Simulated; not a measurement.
**Na2WO4 (Fd-3m): Na_i (8-fold void), q = +1**

How does the lattice of Na2WO4 (Fd-3m) respond to Na_i (8-fold void) at charge +1, and which states lie at the filling edge? The model is a cell of 56 host atoms with 1 Na put in.

Calculated with an electronic-structure code; plane-wave PAW DFT, PBEsol; relaxation and single points of a defect supercell at fixed charge in a uniform background.

**1. Starting point**

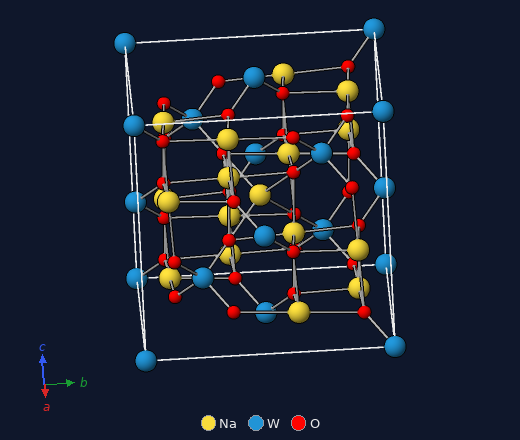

The starting structure, seen slightly off an axis (sodium yellow, tungsten blue, oxygen red). Bonds to atoms that aren't drawn are left out. Some periodic images of atoms are drawn too.

The cell holds 57 atoms: 17 Na, 8 W and 32 O. Cell: a = 9.109 Å, b = 9.109 Å, c = 9.109 Å, α = 90.0°, β = 90.0°, γ = 90.0°. It derives from Na2WO4 (space group Fd-3m). Nearest the centre at fractional (0.250, 0.250, 0.250): Na57 at 0.00 Å, Na1 at 1.97 Å, Na13 at 1.97 Å, Na5 at 1.97 Å, Na9 at 1.97 Å, O41 at 2.16 Å, O45 at 2.16 Å, O49 at 2.16 Å. The cell carries charge +1.

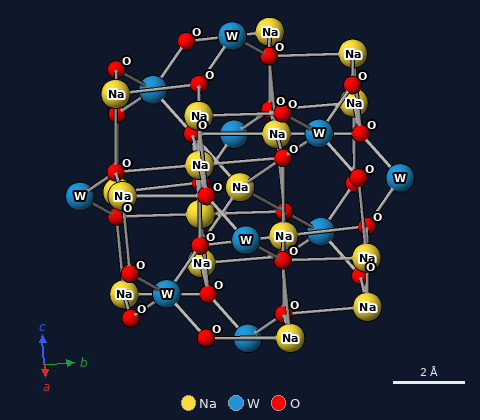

The atoms within 5 Å of the centre.

Known beforehand: the electronic dielectric constant, 2.87, and the static one, 6.09, from a response run on this crystal (DFPT, PBEsol) at that run's own cell.

The cell's shortest repeat is 9.1 Å.

**2. Relaxing the atoms, PBEsol**

Each atom starts 0.05 Å or so off its site in a random direction: a symmetric start keeps its symmetry, and would miss off-centre moves and Jahn–Teller distortions. Forces are taken at one point at (¼, ¼, ¼). The cell holds 1 electron fewer than the neutral one, with a uniform background that keeps it neutral on the whole.

qp1.relax/input.yaml

```yaml
crystal:
  lattice:
    - [9.1091061, 0.0, 0.0]
    - [0.0, 9.1091061, 0.0]
    - [0.0, 0.0, 9.1091061]
  atoms:
    - { symbol: Na, position: [0.125, 0.375, 0.375] }
    - { symbol: Na, position: [0.125, 0.875, 0.875] }
    - { symbol: Na, position: [0.625, 0.375, 0.875] }
    - { symbol: Na, position: [0.625, 0.875, 0.375] }
    - { symbol: Na, position: [0.375, 0.125, 0.375] }
    - { symbol: Na, position: [0.375, 0.625, 0.875] }
    - { symbol: Na, position: [0.875, 0.125, 0.875] }
    - { symbol: Na, position: [0.875, 0.625, 0.375] }
    - { symbol: Na, position: [0.375, 0.375, 0.125] }
    - { symbol: Na, position: [0.375, 0.875, 0.625] }
    - { symbol: Na, position: [0.875, 0.375, 0.625] }
    - { symbol: Na, position: [0.875, 0.875, 0.125] }
    - { symbol: Na, position: [0.125, 0.125, 0.125] }
    - { symbol: Na, position: [0.125, 0.625, 0.625] }
    - { symbol: Na, position: [0.625, 0.125, 0.625] }
    - { symbol: Na, position: [0.625, 0.625, 0.125] }
    - { symbol: W, position: [0.25, 0.25, 0.75] }
    - { symbol: W, position: [0.25, 0.75, 0.25] }
    - { symbol: W, position: [0.75, 0.25, 0.25] }
    - { symbol: W, position: [0.75, 0.75, 0.75] }
    - { symbol: W, position: [0.0, 0.0, 0.5] }
    - { symbol: W, position: [0.0, 0.5, 0.0] }
    - { symbol: W, position: [0.5, 0.0, 0.0] }
    - { symbol: W, position: [0.5, 0.5, 0.5] }
    - { symbol: O, position: [0.36328797, 0.13671203, 0.63671203] }
    - { symbol: O, position: [0.36328797, 0.63671203, 0.13671203] }
    - { symbol: O, position: [0.86328797, 0.13671203, 0.13671203] }
    - { symbol: O, position: [0.86328797, 0.63671203, 0.63671203] }
    - { symbol: O, position: [0.13671203, 0.36328797, 0.63671203] }
    - { symbol: O, position: [0.13671203, 0.86328797, 0.13671203] }
    - { symbol: O, position: [0.63671203, 0.36328797, 0.13671203] }
    - { symbol: O, position: [0.63671203, 0.86328797, 0.63671203] }
    - { symbol: O, position: [0.13671203, 0.13671203, 0.86328797] }
    - { symbol: O, position: [0.13671203, 0.63671203, 0.36328797] }
    - { symbol: O, position: [0.63671203, 0.13671203, 0.36328797] }
    - { symbol: O, position: [0.63671203, 0.63671203, 0.86328797] }
    - { symbol: O, position: [0.36328797, 0.36328797, 0.86328797] }
    - { symbol: O, position: [0.36328797, 0.86328797, 0.36328797] }
    - { symbol: O, position: [0.86328797, 0.36328797, 0.36328797] }
    - { symbol: O, position: [0.86328797, 0.86328797, 0.86328797] }
    - { symbol: O, position: [0.38671203, 0.11328797, 0.11328797] }
    - { symbol: O, position: [0.38671203, 0.61328797, 0.61328797] }
    - { symbol: O, position: [0.88671203, 0.11328797, 0.61328797] }
    - { symbol: O, position: [0.88671203, 0.61328797, 0.11328797] }
    - { symbol: O, position: [0.11328797, 0.38671203, 0.11328797] }
    - { symbol: O, position: [0.11328797, 0.88671203, 0.61328797] }
    - { symbol: O, position: [0.61328797, 0.38671203, 0.61328797] }
    - { symbol: O, position: [0.61328797, 0.88671203, 0.11328797] }
    - { symbol: O, position: [0.11328797, 0.11328797, 0.38671203] }
    - { symbol: O, position: [0.11328797, 0.61328797, 0.88671203] }
    - { symbol: O, position: [0.61328797, 0.11328797, 0.88671203] }
    - { symbol: O, position: [0.61328797, 0.61328797, 0.38671203] }
    - { symbol: O, position: [0.38671203, 0.38671203, 0.38671203] }
    - { symbol: O, position: [0.38671203, 0.88671203, 0.88671203] }
    - { symbol: O, position: [0.88671203, 0.38671203, 0.88671203] }
    - { symbol: O, position: [0.88671203, 0.88671203, 0.38671203] }
  supercell: [1, 1, 1]
  defects: [{ interstitial: { symbol: Na, position: [0.25, 0.25, 0.25] } }]
total_charge: 1
basis:
  ecutwfc: 420
  xc_grid: 2
hamiltonian:
  xc: pbesol
kpoints:
  mp_grid: { grid: [1, 1, 1], shift: [0.25, 0.25, 0.25] }
scf:
  occupations: { method: fixed }
  max_iter: 60
output:
  forces: true
  charged_corrections: { epsilon: 2.87, static_epsilon: 6.09 }
relax:
  f_tol: 0.02
  max_steps: 80
  random_displacement: { amplitude: 0.05, seed: 765 }
checkpoint:
  write: "../qp1.relax.run"
  compress: false
  write_wavefunctions: true
  write_every: 100000
```

Command:

```sh
$ dft run input.yaml --threads 4 --pin off --max-ram 7536MiB --backend cpu --events-out ev --progress --plain --runs-dir out
```

Numbers of over 12 decimals in the logs are rounded to 6 here.

What it wrote:

```text
[... repeated set-up lines and file paths are left out, and long positions are rounded to six places ...]
Engine: dft, aarch64-unknown-linux-gnu
Pseudopotentials: kind: paw
Pseudopotential: Na, paw, valence charge 9, recommended cutoff 420 eV (normal), Na.paw
Pseudopotential: W, paw, valence charge 14, recommended cutoff 420 eV (normal), W.paw
Pseudopotential: O, paw, valence charge 6, recommended cutoff 420 eV (normal), O.paw
Functional definition: PBEsol
  exchange = pbesol_x
  correlation = pbesol_c
Crystal: 57 atoms, lattice volume = 755.835 Å³
Basis set: ecut = 420 eV, 14771 PW (Γ), exchange–correlation on 128×128×128 points (8 copies of the dense FFT grid, shifted against one another)
Bands: 285, of which v1, the nominal top of the filled ones, is band 228 counted from 1 (227 counted from 0)
Symmetry: 1 space group operations
k-points: 1
Non-local potential: Na, projectors of the file, l = 0: 3, l = 1: 2, l = 2: 1
Non-local potential: W, projectors of the file, l = 0: 3, l = 1: 2, l = 2: 2, l = 3: 1
Non-local potential: O, projectors of the file, l = 0: 2, l = 1: 2, l = 2: 1
PAW form: soft (Blöchl's): semilocal exchange-correlation on the pseudo side does not see the compensation charge
PAW frozen core: Na, regenerated for the run's functional, and the local potential with it (the file was generated under x = pbe(κ = 0.804, μ = 0.219515), c = pbe(β = 0.066725))
PAW frozen core: W, regenerated for the run's functional, and the local potential with it (the file was generated under x = pbe(κ = 0.804, μ = 0.219515), c = pbe(β = 0.066725))
PAW frozen core: O, regenerated for the run's functional, and the local potential with it (the file was generated under x = pbe(κ = 0.804, μ = 0.219515), c = pbe(β = 0.066725))
PAW one-centre angular grid: Na, 110 points (default); XC on 64 Gauss nodes
PAW one-centre angular grid: W, 590 points (default); XC on 64 Gauss nodes
PAW one-centre angular grid: O, 110 points (default); XC on 64 Gauss nodes
Initial density: superposition of atomic densities (neutral atoms scaled as one to the charged cell's electrons: chi_scale 0, normalization atom), corrected by the library's trained network
Initial wavefunctions: pseudopotential atomic-orbital guess
Functional: x = pbesol(κ = 0.804, μ = 0.123457), c = pbesol(β = 0.046)
SCF iter   1: F=—  HF=-132113.548726 eV  |F-HF|=—  |Δ(HF+E_count)|=         —  Δρ=1.15e0  dr2=5.60e4  ethr=1.77e-3  ⟨swp⟩=38.0  Hψ=8367  notcnv=0  defer=57
preconditioner: auto → Resta (q_TF=auto, 2.508 Å⁻¹)  ε∞=2.2  [insulator: Δε(μ)=0.160 eV  Ē_g=21.744 eV  n_scr=202 (ndim 8)  ℏωp=23.5 eV  f_vac=0.156  ε∞_Penn≈2.2  vacuum switching on, ρ_ref=3.4e-2 e/Å³]
SCF iter   2: F=—  HF=-135103.587557 eV  |F-HF|=—  |Δ(HF+E_count)|=    2.99e3  Δρ=1.11e0  dr2=5.33e4  ethr=1.77e-3  ⟨swp⟩=46.0  Hψ=8360  notcnv=41  defer=57
SCF iter   3: F=—  HF=-126825.791294 eV  |F-HF|=—  |Δ(HF+E_count)|=    8.28e3  Δρ=6.99e-1  dr2=9.55e3  ethr=1.77e-3  ⟨swp⟩=24.0  Hψ=6907  notcnv=0  defer=55
SCF iter   4: F=—  HF=-125521.628484 eV  |F-HF|=—  |Δ(HF+E_count)|=    1.30e3  Δρ=3.74e-1  dr2=1.57e3  ethr=1.77e-3  ⟨swp⟩=18.0  Hψ=4872  notcnv=0  defer=55
SCF iter   5: F=—  HF=-125266.202124 eV  |F-HF|=—  |Δ(HF+E_count)|=    2.55e2  Δρ=2.36e-1  dr2=5.49e2  ethr=1.77e-3  ⟨swp⟩=12.0  Hψ=2648  notcnv=0  defer=54
SCF iter   6: F=—  HF=-125185.248441 eV  |F-HF|=—  |Δ(HF+E_count)|=    8.10e1  Δρ=1.31e-1  dr2=1.67e2  ethr=1.77e-3  ⟨swp⟩=9.0  Hψ=1016  notcnv=0  defer=53
SCF iter   7: F=—  HF=-125157.553698 eV  |F-HF|=—  |Δ(HF+E_count)|=    2.77e1  Δρ=1.42e-1  dr2=4.27e2  ethr=1.77e-3  ⟨swp⟩=8.0  Hψ=715  notcnv=0  defer=54  recentre
SCF iter   8: F=—  HF=-125137.449129 eV  |F-HF|=—  |Δ(HF+E_count)|=    2.01e1  Δρ=5.15e-2  dr2=2.69e1  ethr=1.77e-3  ⟨swp⟩=6.0  Hψ=666  notcnv=0  defer=55
SCF iter   9: F=—  HF=-125134.710447 eV  |F-HF|=—  |Δ(HF+E_count)|=    2.74e0  Δρ=3.26e-2  dr2=1.02e1  ethr=1.77e-3  ⟨swp⟩=7.0  Hψ=603  notcnv=0  defer=55
SCF iter  10: F=—  HF=-125133.399374 eV  |F-HF|=—  |Δ(HF+E_count)|=    1.31e0  Δρ=1.86e-2  dr2=5.31e0  ethr=1.77e-3  ⟨swp⟩=5.0  Hψ=491  notcnv=0  defer=55
SCF iter  11: F=—  HF=-125132.527908 eV  |F-HF|=—  |Δ(HF+E_count)|=   8.71e-1  Δρ=9.51e-3  dr2=1.71e0  ethr=1.16e-3  ⟨swp⟩=5.0  Hψ=440  notcnv=0  defer=55
SCF iter  12: F=—  HF=-125132.196406 eV  |F-HF|=—  |Δ(HF+E_count)|=   3.32e-1  Δρ=5.12e-3  dr2=6.82e-1  ethr=3.74e-4  ⟨swp⟩=5.0  Hψ=408  notcnv=0  defer=57
SCF iter  13: F=—  HF=-125132.001456 eV  |F-HF|=—  |Δ(HF+E_count)|=   1.95e-1  Δρ=3.48e-3  dr2=1.82e-1  ethr=1.50e-4  ⟨swp⟩=5.0  Hψ=378  notcnv=0  defer=57
SCF iter  14: F=—  HF=-125131.952519 eV  |F-HF|=—  |Δ(HF+E_count)|=   4.89e-2  Δρ=1.57e-3  dr2=3.10e-2  ethr=4.00e-5  ⟨swp⟩=4.0  Hψ=456  notcnv=0  defer=57
SCF iter  15: F=—  HF=-125131.944084 eV  |F-HF|=—  |Δ(HF+E_count)|=   8.44e-3  Δρ=8.35e-4  dr2=5.56e-3  ethr=6.80e-6  ⟨swp⟩=4.0  Hψ=487  notcnv=0  defer=57
SCF iter  16: F=—  HF=-125131.950538 eV  |F-HF|=—  |Δ(HF+E_count)|=   6.45e-3  Δρ=2.52e-4  dr2=3.78e-4  ethr=1.22e-6  ⟨swp⟩=4.0  Hψ=456  notcnv=0  defer=57
SCF iter  17: F=—  HF=-125131.950551 eV  |F-HF|=—  |Δ(HF+E_count)|=   1.25e-5  Δρ=1.34e-4  dr2=1.20e-4  ethr=8.29e-8  ⟨swp⟩=4.0  Hψ=455  notcnv=0  defer=57
SCF iter  18: F=—  HF=-125131.950546 eV  |F-HF|=—  |Δ(HF+E_count)|=   4.77e-6  Δρ=4.85e-5  dr2=1.24e-5  ethr=2.63e-8  ⟨swp⟩=4.0  Hψ=436  notcnv=0  defer=57
SCF iter  19: F=-125131.950547 eV  HF=-125131.950548 eV  |F-HF|=7.13e-7  |Δ(HF+E_count)|=   2.14e-6  Δρ=1.68e-5  dr2=1.67e-6  ethr=2.19e-9  ⟨swp⟩=7.0  Hψ=1503  notcnv=0
SCF 1 converged in 19 iterations: F = -125131.950547 eV  dr2 = 1.67e-6
  greatest PAW one-centre occupation: 1.001 electrons in one spin orbital (limit 2), on the Na atom at site 8 (counted from 0), in its partial waves of l = 1
relax step   1: F+E_penalty+E_count = -125131.95054737 eV  Δ(F+E_penalty+E_count) = +0.000e0 eV  max|allowed force component| = 4.677e0 eV/Å  Δτ_max = 0.0000 Å  (19 SCF iters, dr2 threshold 1.00e-5 eV, accepted)
[... the SCF cycles and remarks between the steps are left out from here to the last step ...]
relax step   2: F+E_penalty+E_count = -125134.05644621 eV  Δ(F+E_penalty+E_count) = -2.106e0 eV  max|allowed force component| = 1.300e0 eV/Å  Δτ_max = 0.1111 Å  (7 SCF iters, dr2 threshold 1.00e-4 eV, accepted)
relax step   3: F+E_penalty+E_count = -125135.09152867 eV  Δ(F+E_penalty+E_count) = -1.035e0 eV  max|allowed force component| = 3.640e-1 eV/Å  Δτ_max = 0.2000 Å  (7 SCF iters, dr2 threshold 1.00e-4 eV, accepted)
relax step   4: F+E_penalty+E_count = -125135.21807789 eV  Δ(F+E_penalty+E_count) = -1.265e-1 eV  max|allowed force component| = 4.615e-2 eV/Å  Δτ_max = 0.1084 Å  (7 SCF iters, dr2 threshold 1.02e-5 eV, accepted)
SCF iter   1: F=—  HF=-125135.213238 eV  |F-HF|=—  |Δ(HF+E_count)|=         —  Δρ=8.23e-4  dr2=2.43e-3  ethr=2.02e-5  ⟨swp⟩=5.0  Hψ=511  notcnv=0  defer=55
SCF iter   2: F=—  HF=-125135.212785 eV  |F-HF|=—  |Δ(HF+E_count)|=   4.53e-4  Δρ=4.41e-4  dr2=7.17e-4  ethr=5.32e-7  ⟨swp⟩=2.0  Hψ=361  notcnv=0  defer=52
SCF iter   3: F=—  HF=-125135.212692 eV  |F-HF|=—  |Δ(HF+E_count)|=   9.28e-5  Δρ=2.67e-4  dr2=5.05e-4  ethr=1.57e-7  ⟨swp⟩=2.0  Hψ=424  notcnv=0  defer=40
SCF iter   4: F=—  HF=-125135.212600 eV  |F-HF|=—  |Δ(HF+E_count)|=   9.15e-5  Δρ=2.81e-5  dr2=4.57e-6  ethr=1.11e-7  ⟨swp⟩=2.0  Hψ=371  notcnv=0  defer=40
SCF iter   5: F=—  HF=-125135.219376 eV  |F-HF|=—  |Δ(HF+E_count)|=   6.78e-3  Δρ=2.43e-5  dr2=4.09e-6  ethr=1.00e-9  ⟨swp⟩=2.0  Hψ=465  notcnv=0  defer=40
SCF iter   6: F=—  HF=-125135.219377 eV  |F-HF|=—  |Δ(HF+E_count)|=   5.10e-7  Δρ=1.07e-5  dr2=6.08e-7  ethr=8.96e-10  ⟨swp⟩=2.0  Hψ=370  notcnv=0  defer=40
SCF iter   7: F=—  HF=-125135.219377 eV  |F-HF|=—  |Δ(HF+E_count)|=   5.89e-7  Δρ=6.22e-6  dr2=2.68e-7  ethr=1.33e-10  ⟨swp⟩=2.0  Hψ=409  notcnv=0  defer=40
SCF iter   8: F=-125135.219377 eV  HF=-125135.219377 eV  |F-HF|=9.66e-9  |Δ(HF+E_count)|=   5.72e-9  Δρ=1.35e-6  dr2=1.64e-8  ethr=2.19e-11  ⟨swp⟩=2.0  Hψ=862  notcnv=0
SCF 5 converged in 8 iterations: F = -125135.219377 eV  dr2 = 1.64e-8
relax step   5: F+E_penalty+E_count = -125135.21937723 eV  Δ(F+E_penalty+E_count) = -1.299e-3 eV  max|allowed force component| = 6.406e-3 eV/Å  Δτ_max = 0.0094 Å  (8 SCF iters, accepted)
NSCF: frozen V_eff on 1 k-points
the band table was solved once a step of the walk had ended and its energy, with any forces and stress, was formed, with the checks that follow a solve (1114 applications of the Hamiltonian). They found nothing against the state; [...]
SCF converged after 8 iterations
Free energy (F): -125135.219377 eV
Harris-Foulkes:  -125135.219377 eV  (|F-HF|=9.66e-9)
Internal energy: -125135.219377 eV  (E = F + TS)
E sigma→0 (E₀):  -125135.219377 eV
Fermi energy:    4.535552 eV
--- Per-component energies (eV) ---
  E_band       = -5924.038020
  E_kinetic    = 11211.069988
  E_local      = -41055.377606  (includes V_loc(G=0)·N_el)
  E_nonlocal   = 3536.527441
  E_hartree    = 14452.489978
  E_xc         = -5083.998484
  E_vxc        = -5713.449144  (∫ρ·V_xc dr)
  E_paw        = -76663.961614  (= ΣΔE_a)
  E_vpaw       = -2807.872235  (= ΣTr[D̂ρ^β])
  E_aug_tail   = 0.078907  (compensation charges beyond the density's cutoff)
  E_ewald      = -31535.881332
  E_core_change = 3.833345  (= ΣΔE_core)
  E_smearing   = -0.000000  (= −TS)
  E_closure    = 0.000000  (closes the sum)
  E_deformation_potential = 14.543803  (in the stress; not in F)
  Σ components = -125135.219377   (vs F -125135.219377, Δ=0.00e0)
--- Forces (eV/Å), atoms counted from 1 ---
  atom   1  Na     0.00057738     0.00009901    -0.00087687
  atom   2  Na    -0.00056831     0.00185166     0.00166156
  [... 2 atoms left out ...]
  atom   5  Na    -0.00067311     0.00004554     0.00085344
  [... 3 atoms left out ...]
  atom   9  Na    -0.00005134    -0.00037548    -0.00011548
  [... 3 atoms left out ...]
  atom  13  Na    -0.00023640     0.00045517     0.00121128
  [... 11 atoms left out ...]
  atom  25  O      0.00013982    -0.00057411     0.00000906
  [... 15 atoms left out ...]
  atom  41  O      0.00210788    -0.00144143    -0.00249138
  [... 3 atoms left out ...]
  atom  45  O     -0.00126340     0.00084983    -0.00072014
  [... 3 atoms left out ...]
  atom  49  O     -0.00066190    -0.00156051     0.00040407
  [... 3 atoms left out ...]
  atom  53  O      0.00146818     0.00154920     0.00174070
  [... 3 atoms left out ...]
  atom  57  Na     0.00189203    -0.00010501     0.00010129
  max |Σ_I F_I| component: 8.06e-5 eV/Å
--- Charged-cell corrections in eV (Makov–Payne, q = +1.000 e, ε = 6.090) ---
  F (periodic)     = -125135.219377  (uncorrected; the corrections below are reported, never added to it)
  E_corr1          = +0.368242  (monopole, q²α_M/2εL)
  F Makov-Payne    = -125134.851135  (F + E_corr1; no measured alignment; for a localised charge, not one spread in a band: unchecked)
  no potential alignment in this run, which stands beside a crystal: run the host's input off dft write-host-input, and read the two finished runs by dft place-levels (neither reads a slab, a wire or a sheet, whose cell leaves a vacuum)
--- Band table (eV) ---
  k-point 0: bands = ["-68.2850", "-68.2834", "-68.2833", "-68.2832", [... 277 left out ...] "14.7044", "14.7055", "14.7838", "14.7838"]
--- Relaxed structure (5 steps of the walk, 5 accepted, 0 SCFs on fresh bases) ---
  F+E_penalty+E_count = -125135.21937723 eV   max|allowed force component| = 6.406e-3 eV/Å
  atoms:
    - { symbol: Na, position: [0.100218, 0.399721, 0.399300] }
    - { symbol: Na, position: [0.123257, 0.871335, 0.870864] }
    [... 2 atoms left out ...]
    - { symbol: Na, position: [0.398809, 0.101226, 0.398894] }
    [... 3 atoms left out ...]
    - { symbol: Na, position: [0.398745, 0.399490, 0.100760] }
    [... 3 atoms left out ...]
    - { symbol: Na, position: [0.100500, 0.101144, 0.100591] }
    [... 11 atoms left out ...]
    - { symbol: O, position: [0.363742, 0.136161, 0.638897] }
    [... 15 atoms left out ...]
    - { symbol: O, position: [0.384853, 0.115071, 0.114669] }
    [... 3 atoms left out ...]
    - { symbol: O, position: [0.114004, 0.386016, 0.114408] }
    [... 3 atoms left out ...]
    - { symbol: O, position: [0.113947, 0.114990, 0.385563] }
    [... 3 atoms left out ...]
    - { symbol: O, position: [0.384982, 0.385937, 0.385417] }
    [... 3 atoms left out ...]
    - { symbol: Na, position: [0.249217, 0.250583, 0.250092] }
```

Run time: 1.8 min. Hardware: 4 threads of Arm Neoverse V1, shared host; peak memory 1.5 GiB.

Step by step:

| step | energy less that of the first step (eV) | largest force component (eV/Å) |
| --- | --- | --- |
| 1 | 0.0000 | 4.6768 |
| 2 | -2.1059 | 1.3004 |
| 3 | -3.1410 | 0.3640 |
| 4 | -3.2675 | 0.0461 |
| 5 | -3.2688 | 0.0064 |

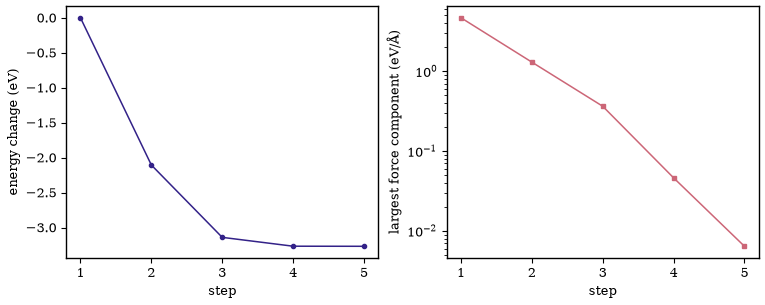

Energy and largest force along the relaxation.

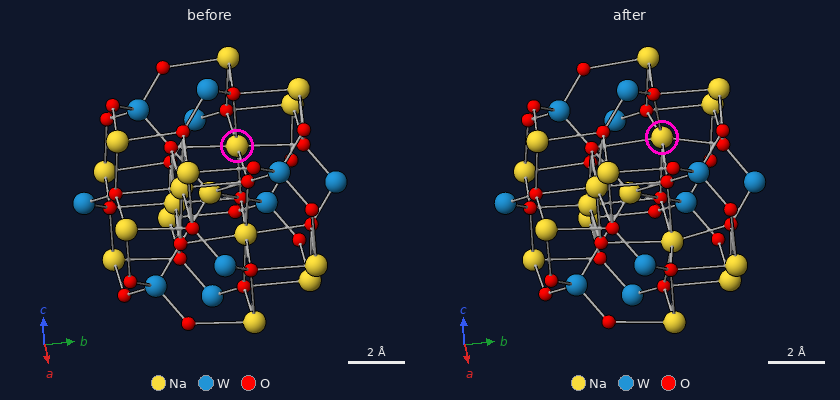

Before and after: the atoms that start within 5 Å of the centre. Na1, which moves most, is ringed if it is among them.

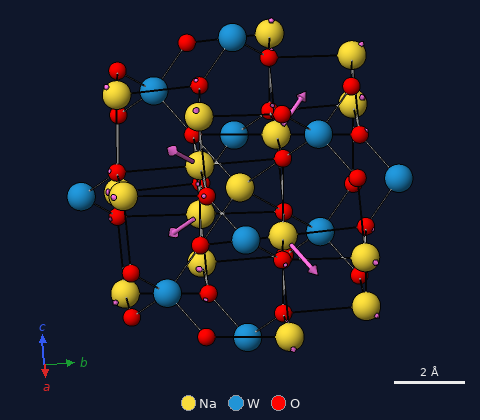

Displacements in the relaxation from the typed sites near the centre, exaggerated, the mean shift taken out; the longest in the cell stands for 0.38 Å.

The atoms that moved most (Å, from the sites as typed, ahead of the random displacement, the mean shift of all atoms taken out):

| atom | dx | dy | dz | length |
| --- | --- | --- | --- | --- |
| Na1 | -0.221 | 0.221 | 0.222 | 0.383 |
| Na13 | -0.218 | -0.221 | -0.222 | 0.382 |
| Na9 | 0.221 | 0.219 | -0.220 | 0.382 |
| Na5 | 0.222 | -0.221 | 0.218 | 0.381 |
| Na2 | -0.011 | -0.038 | -0.037 | 0.054 |
| Na4 | 0.037 | -0.037 | 0.011 | 0.054 |
| Na14 | -0.010 | 0.037 | 0.037 | 0.054 |
| Na3 | 0.037 | 0.010 | -0.037 | 0.054 |

The largest force component ends at 0.0064 eV/Å, within the tolerance of 0.02 eV/Å. The energy fell by 3.27 eV, counted from the randomly displaced start.

Neighbours of Na57 at the end:

| atom | distance (Å) |
| --- | --- |
| O45 | 2.137 |
| O49 | 2.137 |
| O53 | 2.138 |
| O41 | 2.138 |
| Na1 | 2.353 |
| Na13 | 2.354 |
| Na5 | 2.355 |
| Na9 | 2.355 |

[end of part 1 of 2]

[Logs are printed without paths, hosts, clocks, repeated set-up lines and the standing remarks that a program may print on its own settings, such as how far it seeks lower states.]

[Hosts, paths, dates, database ids (printed as entryN), source tags and the programs' standing remarks are cut or masked in the printed files.]

[A defect's name tells the site on which it was built; relaxed atoms can leave that site.]

[For some hosts the program warned that the k-mesh of the response run may be too coarse for force constants and the static dielectric constant; such warnings are not shown here.]
